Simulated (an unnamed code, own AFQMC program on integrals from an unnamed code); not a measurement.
# SiNH₂ (doublet): quantum Monte Carlo beside coupled cluster at scale of all distances = 1.512, cc-pVDZ, part 2 of 2

unnamed code, Gaussian basis, and an in-house AFQMC program on its integrals; all values are calculated; cc-pVDZ, frozen cores. The steps go on from the part before.

### Step 9. CCSDT(Q) on UHF

Input file in.yaml:

```yaml
crystal:
  periodic: [false, false, false]
  atoms:
    - {symbol: Si, position_ang: [0.000000, 0.000000, 0.976044]}
    - {symbol: N, position_ang: [0.000000, 0.000000, -1.602624]}
    - {symbol: H, position_ang: [0.000000, 1.262509, -2.463047]}
    - {symbol: H, position_ang: [0.000000, -1.262509, -2.463047]}
basis:
  gaussian: {orbitals: cc-pVDZ}
magnetization: {spin_polarized: true, initial_magnetization: 1}
correlation: {method: ccsdt_q, electrons: outside_noble_gas}
```

Started as:

```console
dft run in.yaml --threads 1 --pin off --events-out ev --progress --plain --max-ram 1382MiB
```

The program printed:

```text
Functional definition: HF
  name "HF"
  cite "Fock, Z. Phys. 61, 126 (1930) doi:10.1007/BF01340294"
  parent pbe
  exchange = exact_x
  correlation = 0
778 factors; integrals over basis functions are off by at most 1.7e-7 eV
mean field evaluation 1: about -9355.9656 eV, gradient 3.0e1 eV
mean field evaluation 2: about -9355.9909 eV, gradient 3.0e1 eV
mean field evaluation 4: about -9363.2433 eV, gradient 6.2e0 eV
mean field evaluation 8: about -9364.6523 eV, gradient 1.5e0 eV
mean field evaluation 16: about -9366.7639 eV, gradient 3.6e-1 eV
mean field evaluation 32: about -9367.1125 eV, gradient 1.2e-1 eV
mean field evaluation 64: about -9365.9014 eV, gradient 3.8e-1 eV
mean field evaluation 96: about -9366.0307 eV, gradient 1.2e-5 eV
mean field evaluation 128: about -9364.8272 eV, gradient 9.8e-5 eV
mean field evaluation 160: about -9362.7201 eV, gradient 1.8e1 eV
mean field evaluation 192: about -9362.6184 eV, gradient 1.8e1 eV
mean field evaluation 224: about -9367.6865 eV, gradient 1.1e-1 eV
mean field evaluation 256: about -9368.2641 eV, gradient 8.0e-1 eV
mean field evaluation 288: about -9364.7062 eV, gradient 9.4e0 eV
mean field evaluation 320: about -9364.6084 eV, gradient 1.6e0 eV
mean field evaluation 352: about -9367.8191 eV, gradient 9.3e-5 eV
mean field evaluation 384: about -9362.8939 eV, gradient 1.7e1 eV
mean field evaluation 416: about -9367.6554 eV, gradient 6.5e-3 eV
mean field evaluation 448: about -9366.2501 eV, gradient 6.8e-1 eV
mean field evaluation 480: about -9366.1070 eV, gradient 1.5e0 eV
mean field evaluation 512: about -9366.2275 eV, gradient 5.0e-1 eV
mean field evaluation 544: about -9367.1111 eV, gradient 8.2e-2 eV
mean field evaluation 576: about -9367.1144 eV, gradient 1.5e-1 eV
mean field evaluation 608: about -9367.1251 eV, gradient 2.5e-1 eV
mean field evaluation 640: about -9366.8928 eV, gradient 4.4e-1 eV
mean field evaluation 672: about -9366.9194 eV, gradient 4.0e-1 eV
mean field evaluation 704: about -9366.9433 eV, gradient 2.3e-1 eV
mean field evaluation 736: about -9366.8120 eV, gradient 3.9e0 eV
mean field evaluation 768: about -9366.6677 eV, gradient 3.2e0 eV
mean field evaluation 800: about -9367.1054 eV, gradient 1.4e-1 eV
mean field evaluation 832: about -9367.1134 eV, gradient 1.2e-1 eV
mean field evaluation 864: about -9366.9571 eV, gradient 2.1e-1 eV
mean field evaluation 896: about -9366.9761 eV, gradient 3.4e-1 eV
mean field evaluation 928: about -9366.9432 eV, gradient 2.4e-1 eV
mean field evaluation 960: about -9366.6710 eV, gradient 1.4e-1 eV
mean field evaluation 992: about -9365.6250 eV, gradient 5.5e-1 eV
mean field evaluation 1024: about -9365.6960 eV, gradient 3.3e-1 eV
mean field evaluation 1056: about -9365.6962 eV, gradient 3.4e-1 eV
mean field evaluation 1088: about -9365.7427 eV, gradient 1.9e-1 eV
mean field evaluation 1120: about -9366.7306 eV, gradient 2.1e-1 eV
mean field evaluation 1152: about -9362.4699 eV, gradient 2.0e1 eV
mean field evaluation 1184: about -9365.3041 eV, gradient 1.2e1 eV
mean field evaluation 1216: about -9364.4747 eV, gradient 1.6e1 eV
mean field evaluation 1248: about -9365.9465 eV, gradient 5.6e0 eV
mean field -9368.27405283 eV, -344.2777213971 hartree, gradient 1.5e-6 eV, S^2 2.520262; 21 other end points of the search recorded, 0 dependent functions left out
determinant -9368.27405283 eV, -344.2777213971 hartree, with singles and doubles -9374.93896801 eV, -344.5226525125 hartree
determinant -9367.89085979 eV, -344.2636393126 hartree, with singles and doubles -9374.59112587 eV, -344.5098695498 hartree
determinant -9367.81911980 eV, -344.2610029169 hartree, with singles and doubles -9374.35181366 eV, -344.5010749882 hartree
determinant -9367.70207876 eV, -344.2567017378 hartree, with singles and doubles -9374.22727757 eV, -344.4964983713 hartree
determinant -9367.65535412 eV, -344.2549846390 hartree, with singles and doubles -9374.13403959 eV, -344.4930719387 hartree
determinant -9366.76556922 eV, -344.2222856469 hartree, with singles and doubles -9373.90393040 eV, -344.4846155819 hartree
determinant -9366.67251318 eV, -344.2188659009 hartree, with singles and doubles -9373.79160298 eV, -344.4804876255 hartree
determinant -9366.03071918 eV, -344.1952804064 hartree, with singles and doubles -9372.62953706 eV, -344.4377824905 hartree
determinant -9365.94163289 eV, -344.1920065453 hartree, with singles and doubles -9373.79022756 eV, -344.4804370795 hartree
determinant -9364.82720217 eV, -344.1510519719 hartree, with singles and doubles -9373.52507276 eV, -344.4706928204 hartree
determinant -9368.27405283 eV, -344.2777213971 hartree, with singles and doubles -9374.99789307 eV, -344.5248179687 hartree
determinant -9367.89085979 eV, -344.2636393126 hartree, with singles and doubles -9374.66607119 eV, -344.5126237394 hartree
6 core orbitals not correlated: weight in the atoms' cores, before any rotation towards them, 1.000 or more for the frozen orbitals, at most 0.000 for the correlated occupied ones
reference -9368.27405283 eV, -344.2777213971 hartree; 6, 5 occupied and 30, 31 virtual orbitals, 778 factors
second order -4.67491280 eV of doubles, -0.00000000 eV of singles
cycle   1  -5.44651670 eV  change   -7.7e-1 eV  update   1.1e-1
cycle   2  -6.11541989 eV  change   -6.7e-1 eV  update   7.2e-2
cycle   3  -6.51181707 eV  change   -4.0e-1 eV  update   6.0e-2
cycle   4  -6.81026197 eV  change   -3.0e-1 eV  update   4.2e-2
cycle   5  -6.95169051 eV  change   -1.4e-1 eV  update   2.8e-2
cycle   6  -7.01142646 eV  change   -6.0e-2 eV  update   1.8e-2
cycle   7  -7.05106709 eV  change   -4.0e-2 eV  update   1.3e-2
cycle   8  -7.08349711 eV  change   -3.2e-2 eV  update   1.1e-2
cycle   9  -7.09558574 eV  change   -1.2e-2 eV  update   8.1e-3
cycle  10  -7.10767437 eV  change   -1.2e-2 eV  update   6.6e-3
cycle  11  -7.11388079 eV  change   -6.2e-3 eV  update   5.4e-3
cycle  12  -7.11885677 eV  change   -5.0e-3 eV  update   4.7e-3
cycle  13  -7.12486641 eV  change   -6.0e-3 eV  update   4.0e-3
cycle  14  -7.13020586 eV  change   -5.3e-3 eV  update   3.4e-3
cycle  15  -7.13318384 eV  change   -3.0e-3 eV  update   2.7e-3
cycle  16  -7.13796967 eV  change   -4.8e-3 eV  update   2.3e-3
cycle  17  -7.14370010 eV  change   -5.7e-3 eV  update   1.8e-3
cycle  18  -7.14667967 eV  change   -3.0e-3 eV  update   1.5e-3
cycle  19  -7.14949501 eV  change   -2.8e-3 eV  update   1.3e-3
cycle  20  -7.15159290 eV  change   -2.1e-3 eV  update   1.0e-3
cycle  21  -7.15236850 eV  change   -7.8e-4 eV  update   8.7e-4
cycle  22  -7.15402813 eV  change   -1.7e-3 eV  update   6.4e-4
cycle  23  -7.15492969 eV  change   -9.0e-4 eV  update   4.4e-4
cycle  24  -7.15569919 eV  change   -7.7e-4 eV  update   3.6e-4
cycle  25  -7.15607270 eV  change   -3.7e-4 eV  update   2.9e-4
cycle  26  -7.15597018 eV  change    1.0e-4 eV  update   2.3e-4
cycle  27  -7.15559010 eV  change    3.8e-4 eV  update   1.7e-4
cycle  28  -7.15549051 eV  change    1.0e-4 eV  update   1.1e-4
cycle  29  -7.15534817 eV  change    1.4e-4 eV  update   8.2e-5
cycle  30  -7.15523852 eV  change    1.1e-4 eV  update   5.6e-5
cycle  31  -7.15517125 eV  change    6.7e-5 eV  update   4.0e-5
cycle  32  -7.15511789 eV  change    5.3e-5 eV  update   2.8e-5
cycle  33  -7.15508099 eV  change    3.7e-5 eV  update   2.2e-5
cycle  34  -7.15506331 eV  change    1.8e-5 eV  update   1.8e-5
cycle  35  -7.15506611 eV  change   -2.8e-6 eV  update   1.6e-5
cycle  36  -7.15508249 eV  change   -1.6e-5 eV  update   1.4e-5
cycle  37  -7.15510721 eV  change   -2.5e-5 eV  update   1.2e-5
cycle  38  -7.15512663 eV  change   -1.9e-5 eV  update   1.1e-5
cycle  39  -7.15515781 eV  change   -3.1e-5 eV  update   9.2e-6
cycle  40  -7.15518448 eV  change   -2.7e-5 eV  update   6.5e-6
cycle  41  -7.15519379 eV  change   -9.3e-6 eV  update   4.8e-6
cycle  42  -7.15520344 eV  change   -9.7e-6 eV  update   3.3e-6
cycle  43  -7.15520891 eV  change   -5.5e-6 eV  update   2.4e-6
cycle  44  -7.15520942 eV  change   -5.2e-7 eV  update   1.3e-6
cycle  45  -7.15520928 eV  change    1.5e-7 eV  update   9.7e-7
cycle  46  -7.15520771 eV  change    1.6e-6 eV  update   6.1e-7
cycle  47  -7.15520706 eV  change    6.4e-7 eV  update   4.2e-7
cycle  48  -7.15520625 eV  change    8.2e-7 eV  update   2.9e-7
perturbative correction -0.05592565 eV, -0.0020552299 hartree
Total energy: -9375.48518473 eV, -344.5427256066 hartree
```

It took 33 s on 1 thread of Intel Xeon Platinum 8488C (Sapphire Rapids), shared host; peak memory 0.29 GiB.

From the report: ⟨S²⟩ of the determinant 2.520 (pure doublet: 0.75); correlation -7.2111 eV; T1 0.117; largest double amplitude 0.23. The determinant is far from a pure spin state, so its energy mixes those of several spin states (harmless only where they are near-degenerate, as at dissociation).

### Step 10. Phaseless AFQMC, CISD trial on UHF

It reads the integrals that the CCSD(T) run on this determinant wrote.

Started as:

```console
afqmc ham --method phaseless --trial cisd --walkers 60 --populations 1 --least-time 40 --time-step 0.005 --steps-per-block 50 --equilibration-blocks 40 --max-blocks 300 --target-error 0.0008 --factor-cut 1e-05 --start spin_pure --seed 7408 --release-times 0.24,0.51,0.99,1.62,2.4 --release-step 0.03 --release-every 4 --taylor-order 6
```

The program printed:

```text
orbitals 36  electrons 6 5  factors 245 of 416
reference energy -344.27771858 Eh
CCSD correlation -0.24709758 Eh in 24 cycles, weight of the determinant in the CISD state 0.6763
energy of the start -344.441507 Eh
 block  time / (1/Eh)  mean weight  energy / Eh
     1     0.250  0.9984  -344.476226
     2     0.500  1.0018  -344.500438
     3     0.750  0.9993  -344.510120
     4     1.000  0.9996  -344.523761
     5     1.250  1.0003  -344.521983
     6     1.500  1.0015  -344.529998
     7     1.750  1.0010  -344.526166
     8     2.000  1.0000  -344.529422
     9     2.250  0.9977  -344.523601
    10     2.500  0.9982  -344.543719
    17     4.250  1.0011  -344.531040
    25     6.250  0.9992  -344.572725
    33     8.250  0.9983  -344.551328
    41    10.250  0.9995  -344.530230
    49    12.250  1.0007  -344.537676
    57    14.250  0.9987  -344.529387
    65    16.250  1.0002  -344.554196
    73    18.250  1.0013  -344.542438
    81    20.250  1.0017  -344.570262
    89    22.250  1.0018  -344.544606
    97    24.250  0.9995  -344.558998
   105    26.250  0.9985  -344.563220
   113    28.250  0.9990  -344.537449
   121    30.250  0.9995  -344.530371
   129    32.250  1.0000  -344.535306
   137    34.250  0.9982  -344.568263
   145    36.250  1.0030  -344.558377
   153    38.250  0.9974  -344.572611
   161    40.250  1.0011  -344.551213
   169    42.250  1.0020  -344.519007
   177    44.250  0.9992  -344.537878
   185    46.250  1.0008  -344.532111
   193    48.250  1.0021  -344.533388
   201    50.250  1.0003  -344.564992
   209    52.250  0.9977  -344.540813
   217    54.250  1.0015  -344.531160
   225    56.250  0.9982  -344.544059
   233    58.250  0.9982  -344.534004
   241    60.250  1.0005  -344.533891
   249    62.250  1.0033  -344.525241
   257    64.250  1.0004  -344.537574
   265    66.250  1.0001  -344.537267
   273    68.250  1.0001  -344.533555
   281    70.250  1.0009  -344.542809
   289    72.250  0.9967  -344.541757
   297    74.250  1.0001  -344.546790
   305    76.250  1.0017  -344.537111
   313    78.250  0.9999  -344.558282
   321    80.250  1.0007  -344.555807
   329    82.250  0.9963  -344.516545
   337    84.250  0.9993  -344.537320
blocks merged  error / Eh  count
     1  0.000733  300
     2  0.000906  150
     4  0.001097  75
     8  0.001267  37
    16  0.001482  18
    32  0.001361  9
released: time / (1/Eh)  energy / Eh  error  mean overlap
  0.24  -344.540319  0.001670  1.0092
  0.51  -344.542013  0.001341  1.0116
  0.99  -344.546043  0.001825  1.0064
  1.62  -344.546308  0.002620  1.0089
  2.40  -344.546257  0.002299  0.9855
energy -344.541358 +/- 0.001482 Eh
```

Hardware: 1 thread of Intel Xeon Platinum 8488C (Sapphire Rapids), shared host.

Energy -9375.4480 ± 0.0403 eV. Caveats: constraint bias not in the error; error above the target; large difference.

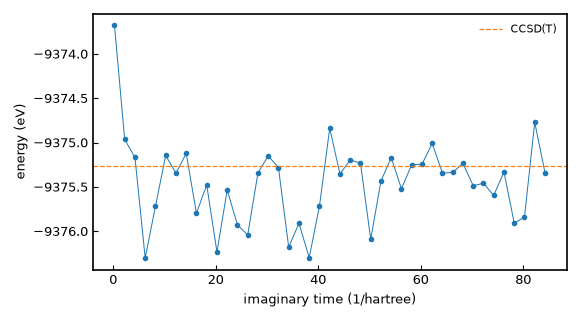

Block energies along the walk.

### Step 11. Phaseless AFQMC, single-determinant trial on UHF

It reads the integrals that the CCSD(T) run on this determinant wrote.

Started as:

```console
afqmc ham --method phaseless --trial hf --walkers 120 --populations 1 --least-time 40 --time-step 0.005 --steps-per-block 20 --equilibration-blocks 160 --max-blocks 600 --target-error 0.0024000000000000002 --factor-cut 1e-05 --start spin_pure --seed 2157 --taylor-order 6
```

The program printed:

```text
orbitals 36  electrons 6 5  factors 245 of 416
reference energy -344.27771858 Eh
CCSD correlation -0.24709758 Eh in 24 cycles, weight of the determinant in the CISD state 0.6763
energy of the start -344.308217 Eh
 block  time / (1/Eh)  mean weight  energy / Eh
     1     0.100  1.0012  -344.358535
     2     0.200  1.0017  -344.388365
     3     0.300  1.0027  -344.426258
     4     0.400  1.0023  -344.442776
     5     0.500  1.0012  -344.454780
     6     0.600  0.9998  -344.459680
     7     0.700  1.0014  -344.456683
     8     0.800  0.9999  -344.475811
     9     0.900  0.9996  -344.486077
    10     1.000  1.0010  -344.499955
    15     1.500  1.0018  -344.505463
    29     2.900  1.0016  -344.533146
    43     4.300  0.9995  -344.518575
    57     5.700  1.0026  -344.529175
    71     7.100  1.0006  -344.549753
    85     8.500  1.0013  -344.528921
    99     9.900  0.9994  -344.536981
   113    11.300  1.0008  -344.573301
   127    12.700  1.0026  -344.545125
   141    14.100  0.9988  -344.549598
   155    15.500  0.9990  -344.542925
   169    16.900  1.0013  -344.534301
   183    18.300  0.9982  -344.529884
   197    19.700  0.9994  -344.551448
   211    21.100  1.0002  -344.546541
   225    22.500  0.9973  -344.528228
   239    23.900  1.0016  -344.557868
   253    25.300  1.0014  -344.531093
   267    26.700  1.0016  -344.570452
   281    28.100  0.9991  -344.566696
   295    29.500  1.0033  -344.546855
   309    30.900  1.0016  -344.550291
   323    32.300  0.9990  -344.530196
   337    33.700  1.0006  -344.551236
   351    35.100  0.9998  -344.524835
   365    36.500  1.0021  -344.561442
   379    37.900  1.0001  -344.550014
   393    39.300  1.0012  -344.538927
   407    40.700  1.0007  -344.535086
   421    42.100  0.9990  -344.525863
   435    43.500  0.9989  -344.552849
   449    44.900  1.0006  -344.561685
   463    46.300  1.0002  -344.536031
   477    47.700  1.0001  -344.562132
   491    49.100  1.0001  -344.533687
   505    50.500  0.9952  -344.575062
   519    51.900  0.9986  -344.543650
   533    53.300  1.0034  -344.523738
   547    54.700  0.9976  -344.591751
blocks merged  error / Eh  count
     1  0.001000  400
     2  0.001325  200
     4  0.001696  100
     8  0.001979  50
    16  0.002360  25
    32  0.002651  12
energy -344.546906 +/- 0.002360 Eh
```

Hardware: 1 thread of Intel Xeon Platinum 8488C (Sapphire Rapids), shared host.

Energy -9375.5990 ± 0.0642 eV. Caveats: constraint bias not in the error; large difference.

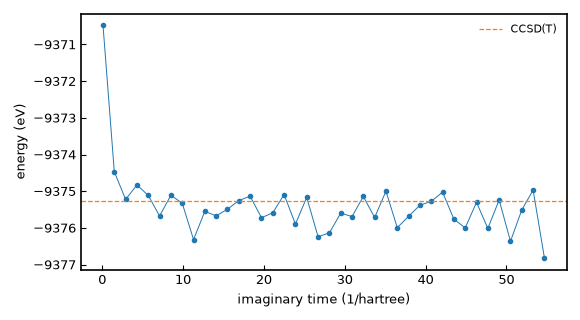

Block energies along the walk.

### Step 12. AFQMC on the ladder

On the UHF determinant, counted from CCSDT(Q) (a yardstick, not exact):

| level | energy (eV) | from CCSDT(Q) (kcal/mol) | statistical error (kcal/mol) |
| --- | --- | --- | --- |
| HF | -9368.2740 | +166.29 |  |
| MP2 | -9372.9489 | +58.49 |  |
| CCSD | -9374.9978 | +11.24 |  |
| CCSD(T) | -9375.2602 | +5.19 |  |
| CCSDT(Q) | -9375.4852 | 0.00 |  |
| Phaseless AFQMC, CISD trial, step 0.005, 60 walkers | -9375.4480 | +0.86 | 0.93 |
| Phaseless AFQMC, single-determinant trial, step 0.005, 120 walkers | -9375.5990 | -2.62 | 1.48 |

The functionals' totals stand on their own zeros and serve differences with other points: PBE -9386.419 eV; r2SCAN -9390.230 eV; PBE0 -9386.518 eV; B3LYP -9392.440 eV; wB97M-V -9390.186 eV; B2PLYP -9386.557 eV.

### Step 13. Results

What follows sums up all 2 parts.

| quantity | value |
| --- | --- |
| CCSD(T) on UHF from CCSDT(Q) | +5.19 kcal/mol |
| Phaseless AFQMC, CISD trial on UHF from CCSDT(Q) | +0.86 ± 0.93 kcal/mol |
| Phaseless AFQMC, single-determinant trial on UHF from CCSDT(Q) | -2.62 ± 1.48 kcal/mol |

On UHF the phaseless walk with the CISD trial lies +0.86 kcal/mol from CCSDT(Q), within three error bars. Error bars are statistical and leave out the constraint, the time step and what remains of the start.
